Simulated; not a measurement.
**What a change does: single-point calculation on C**

System: C (P6₃/mmc, 4 atoms in the cell).
Method of run 1: DFT PBEsol+D3(BJ), scalar-relativistic, plane waves, PAW, PAW set soft_1, no spin polarisation.

The structure derives from an entry of the Crystallography Open Database. Text and figures count atoms from 1; the logs count them from 0 in places.

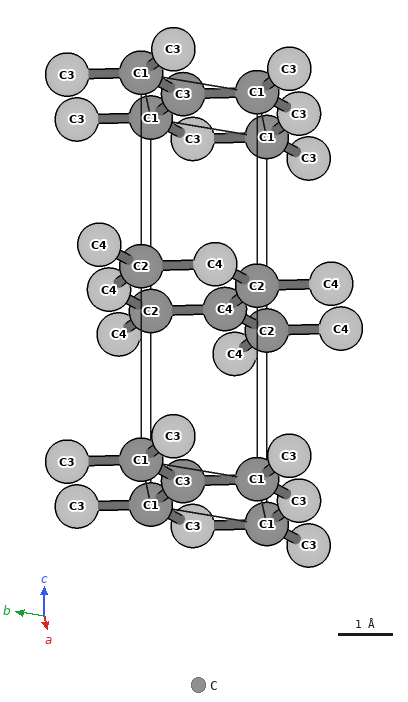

The structure (ball-and-stick view of the cell of the calculation, seen at an oblique angle; neighbours outside the cell are drawn fainter; atoms are numbered from 1 in the order of the input). An atom can appear more than once, as a periodic image. Near neighbours in the periodic cell (some may lie outside the picture): C has 3 C at 1.39 Å.

## The input, run 1
```yaml
crystal:
  lattice:
    - [2.4023807435, 0.0, 0.0]
    - [-1.2011903718, 2.0805227534, 0.0]
    - [0.0, 0.0, 7.7147652816]
  atoms:
    - { symbol: C, position: [0.0, 0.0, 0.0025] }
    - { symbol: C, position: [0.0, 0.0, 0.5025] }
    - { symbol: C, position: [0.3333333333, 0.6666666667, 0.0025] }
    - { symbol: C, position: [0.6666666667, 0.3333333333, 0.5025] }
basis:
  ecutwfc: 520.0
kpoints:
  mp_grid: { grid: [21, 21, 8] }
hamiltonian:
  xc: pbesol
  pseudopotentials: { kind: paw, paw: { folder: soft_1 } }
  dispersion: d3bj
scf:
  occupations: { method: gaussian, width: 0.15 }
output:
  forces: true
  stress: true
  eigenvalues: true
```

Command:
```bash
dft run input.yaml --threads 2 --pin off --max-ram 4096MiB --backend cpu --events-out ev --progress --plain --runs-dir out
```

Hardware: 2 threads of Arm Neoverse N1, 98 GiB of memory available, shared host.

## Output, shortened to warnings, some set-up lines, iterations and results (run 1)
```
Warning: [file] the record states the generating functional pbe (its physics header spells it `PBE`), which answers neither for hamiltonian.xc's functional nor for the pbesol family's — results may be inconsistent (PPs are generated against a specific XC)
Basis set: ecut = 520 eV, 1067 PW (Γ), exchange–correlation on 36×36×120 points (8 copies of the dense FFT grid, shifted against one another)
Symmetry: 24 space group operations
k-points: 240 of 3528
Initial density: superposition of atomic densities (chi_scale 0.1, normalization cell)
[...]
SCF iter   1: F=—  HF=-989.743156 eV  |F-HF|=—  |Δ(HF+E_count)|=         —  Δρ=1.34e-1  dr2=6.17e0  ethr=3.10e-3  ⟨swp⟩=5.4  Hψ=16916  notcnv=0
SCF iter   2: F=—  HF=-988.209061 eV  |F-HF|=—  |Δ(HF+E_count)|=    1.53e0  Δρ=7.77e-2  dr2=2.63e0  ethr=3.10e-3  ⟨swp⟩=2.7  Hψ=7583  notcnv=0
SCF iter   3: F=—  HF=-986.984402 eV  |F-HF|=—  |Δ(HF+E_count)|=    1.22e0  Δρ=8.35e-3  dr2=1.47e-2  ethr=3.10e-3  ⟨swp⟩=3.7  Hψ=8922  notcnv=0
SCF iter   4: F=—  HF=-986.994898 eV  |F-HF|=—  |Δ(HF+E_count)|=   1.05e-2  Δρ=9.34e-4  dr2=3.08e-4  ethr=9.19e-5  ⟨swp⟩=2.1  Hψ=6111  notcnv=0
SCF iter   5: F=—  HF=-986.995282 eV  |F-HF|=—  |Δ(HF+E_count)|=   3.84e-4  Δρ=1.44e-4  dr2=6.44e-6  ethr=1.93e-6  ⟨swp⟩=2.2  Hψ=4479  notcnv=0
SCF iter   6: F=—  HF=-986.995303 eV  |F-HF|=—  |Δ(HF+E_count)|=   2.16e-5  Δρ=2.89e-5  dr2=2.23e-7  ethr=4.02e-8  ⟨swp⟩=2.0  Hψ=4727  notcnv=0
SCF iter   7: F=-986.995303 eV  HF=-986.995303 eV  |F-HF|=6.19e-9  |Δ(HF+E_count)|=   3.73e-8  Δρ=6.70e-6  dr2=1.30e-8  ethr=6.25e-10  ⟨swp⟩=7.6  Hψ=17986  notcnv=0
SCF 1 converged in 7 iterations: F = -986.995303 eV  dr2 = 1.30e-8
SCF converged after 7 iterations
Free energy (F): -986.995303 eV
Harris-Foulkes:  -986.995303 eV  (|F-HF|=6.19e-9)
Internal energy: -986.994263 eV  (E = F + TS)
E sigma→0 (E₀):  -986.994783 eV
Entropy (-TS):   -0.001040 eV (-0.260 meV/atom)
Fermi energy:    6.024658 eV
--- Per-component energies (eV) ---
  E_band       = -54.345650
  E_kinetic    = 362.130691
  E_local      = -776.382699  (includes V_loc(G=0)·N_el)
  E_nonlocal   = 95.952694
  E_hartree    = 264.918811
  E_xc         = -188.328784
  E_vxc        = -232.906326  (∫ρ·V_xc dr)
  E_paw        = -385.827743  (= ΣΔE_a)
  E_vpaw       = -32.980370  (= ΣTr[D̂ρ^β])
  E_aug_tail   = -0.000002  (compensation charges beyond the density's cutoff)
  E_ewald      = -359.167517
  E_disp       = -0.374115  (pairwise vdW)
  E_core_change = 0.084402  (= ΣΔE_core)
  E_smearing   = -0.001040  (= −TS)
  E_closure    = 0.000000  (closes the sum)
  Σ components = -986.995303   (vs F -986.995303, Δ=0.00e0)
--- Forces (eV/Å), atoms counted from 1 ---
  atom   1  C      0.00000000     0.00000000     0.00000000
  atom   2  C      0.00000000    -0.00000000     0.00000000
  atom   3  C     -0.00000000    -0.00000000     0.00000000
  atom   4  C      0.00000000     0.00000000     0.00000000
  max |Σ_I F_I| component: 7.40e-17 eV/Å
--- Stress (GPa, compression-positive) ---
       29.228741      -0.000000       0.000000
       -0.000000      29.228741       0.000000
        0.000000       0.000000      -2.067381
  P = ⅓ Tr σ = 18.7967 GPa (187.967 kbar)
```

The input of run 2 differs as follows (lines with − go, lines with + come):
```diff
-    - [2.4023807435, 0.0, 0.0]
-    - [-1.2011903718, 2.0805227534, 0.0]
-    - [0.0, 0.0, 7.7147652816]
+    - [2.2820688575, 0.0, 0.0]
+    - [-1.1410344287, 1.9763296038, 0.0]
+    - [0.0, 0.0, 7.328407722]
```

Predict how the results change.

With the same functional and potentials, run 2 lies 394.0 meV per atom higher. The pressure goes from 18.80 to 77.96 GPa. The volume per atom goes from 9.64 to 8.26 Å³. The number of SCF iterations is the same. The plane waves at Γ go from 1067 to 909.

## Output, shortened to warnings, some set-up lines, iterations and results (run 2)
```
Warning: [file] the record states the generating functional pbe (its physics header spells it `PBE`), which answers neither for hamiltonian.xc's functional nor for the pbesol family's — results may be inconsistent (PPs are generated against a specific XC)
Basis set: ecut = 520 eV, 909 PW (Γ), exchange–correlation on 36×36×120 points (8 copies of the dense FFT grid, shifted against one another)
Symmetry: 24 space group operations
k-points: 240 of 3528
Initial density: superposition of atomic densities (chi_scale 0.1, normalization cell)
[...]
SCF iter   1: F=—  HF=-989.583606 eV  |F-HF|=—  |Δ(HF+E_count)|=         —  Δρ=1.74e-1  dr2=9.06e0  ethr=3.10e-3  ⟨swp⟩=5.3  Hψ=17053  notcnv=0
SCF iter   2: F=—  HF=-987.278458 eV  |F-HF|=—  |Δ(HF+E_count)|=    2.31e0  Δρ=1.01e-1  dr2=3.89e0  ethr=3.10e-3  ⟨swp⟩=2.4  Hψ=7876  notcnv=0
SCF iter   3: F=—  HF=-985.406462 eV  |F-HF|=—  |Δ(HF+E_count)|=    1.87e0  Δρ=1.14e-2  dr2=2.14e-2  ethr=3.10e-3  ⟨swp⟩=3.8  Hψ=9704  notcnv=0
SCF iter   4: F=—  HF=-985.418890 eV  |F-HF|=—  |Δ(HF+E_count)|=   1.24e-2  Δρ=1.29e-3  dr2=5.86e-4  ethr=1.34e-4  ⟨swp⟩=2.6  Hψ=6092  notcnv=0
SCF iter   5: F=—  HF=-985.419428 eV  |F-HF|=—  |Δ(HF+E_count)|=   5.38e-4  Δρ=1.45e-4  dr2=4.54e-6  ethr=3.66e-6  ⟨swp⟩=2.6  Hψ=4737  notcnv=0
SCF iter   6: F=—  HF=-985.419437 eV  |F-HF|=—  |Δ(HF+E_count)|=   9.14e-6  Δρ=2.34e-5  dr2=1.34e-7  ethr=2.84e-8  ⟨swp⟩=2.0  Hψ=4799  notcnv=0
SCF iter   7: F=-985.419437 eV  HF=-985.419437 eV  |F-HF|=2.94e-9  |Δ(HF+E_count)|=   3.15e-9  Δρ=5.33e-6  dr2=6.18e-9  ethr=6.25e-10  ⟨swp⟩=7.2  Hψ=17324  notcnv=0
SCF 1 converged in 7 iterations: F = -985.419437 eV  dr2 = 6.18e-9
SCF converged after 7 iterations
Free energy (F): -985.419437 eV
Harris-Foulkes:  -985.419437 eV  (|F-HF|=2.94e-9)
Internal energy: -985.418470 eV  (E = F + TS)
E sigma→0 (E₀):  -985.418953 eV
Entropy (-TS):   -0.000967 eV (-0.242 meV/atom)
Fermi energy:    7.737191 eV
--- Per-component energies (eV) ---
  E_band       = -36.534353
  E_kinetic    = 382.331934
  E_local      = -772.537242  (includes V_loc(G=0)·N_el)
  E_nonlocal   = 100.525308
  E_hartree    = 264.022149
  E_xc         = -193.219087
  E_vxc        = -239.202435  (∫ρ·V_xc dr)
  E_paw        = -388.158474  (= ΣΔE_a)
  E_vpaw       = -35.697664  (= ΣTr[D̂ρ^β])
  E_aug_tail   = 0.000005  (compensation charges beyond the density's cutoff)
  E_ewald      = -378.103020
  E_disp       = -0.364445  (pairwise vdW)
  E_core_change = 0.084402  (= ΣΔE_core)
  E_smearing   = -0.000967  (= −TS)
  E_closure    = 0.000000  (closes the sum)
  Σ components = -985.419437   (vs F -985.419437, Δ=0.00e0)
--- Forces (eV/Å), atoms counted from 1 ---
  atom   1  C      0.00000000     0.00000000     0.00000000
  atom   2  C     -0.00000000    -0.00000000     0.00000000
  atom   3  C     -0.00000000     0.00000000     0.00000000
  atom   4  C      0.00000000     0.00000000     0.00000000
  max |Σ_I F_I| component: 7.40e-17 eV/Å
--- Stress (GPa, compression-positive) ---
      118.010860       0.000000       0.000000
        0.000000     118.010860       0.000000
        0.000000       0.000000      -2.153134
  P = ⅓ Tr σ = 77.9562 GPa (779.562 kbar)
```

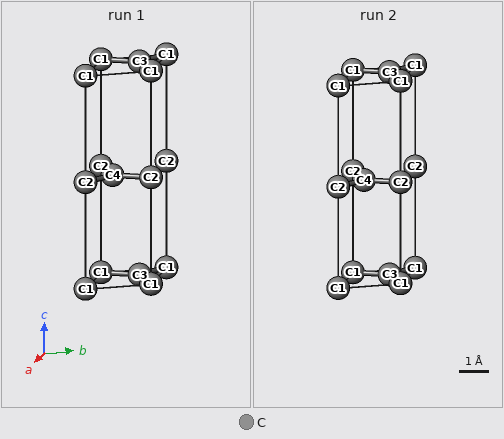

The two input geometries at one scale (ball-and-stick view of the cell of the calculation, seen slightly off an axis). No atom moves by more than 0.005 Å relative to the cell. Cell: a = b 2.402 → 2.282 Å (−5.0 %), c 7.715 → 7.328 Å (−5.0 %). Volume −14.3 %. Among the contacts that change: C1–C3 1.387 → 1.318 Å.

## The two runs side by side

| quantity | run 1 | run 2 |
| --- | --- | --- |
| outcome | converged | converged |
| free energy per atom (eV) | −246.7488 | −246.3549 |
| gap on the mesh (eV) | 0.00 | 0.00 |
| pressure (GPa) | 18.80 | 77.96 |
| volume per atom (Å³) | 9.64 | 8.26 |
| largest force (eV/Å) | 0.000 | 0.000 |
| SCF iterations | 7 | 7 |
| irreducible k-points | 240 | 240 |
| plane waves at Γ | 1067 | 909 |
| wall time (shared host) | 8.2 s | 7.4 s |

For both runs: Warnings: the PAW datasets were made with another functional.
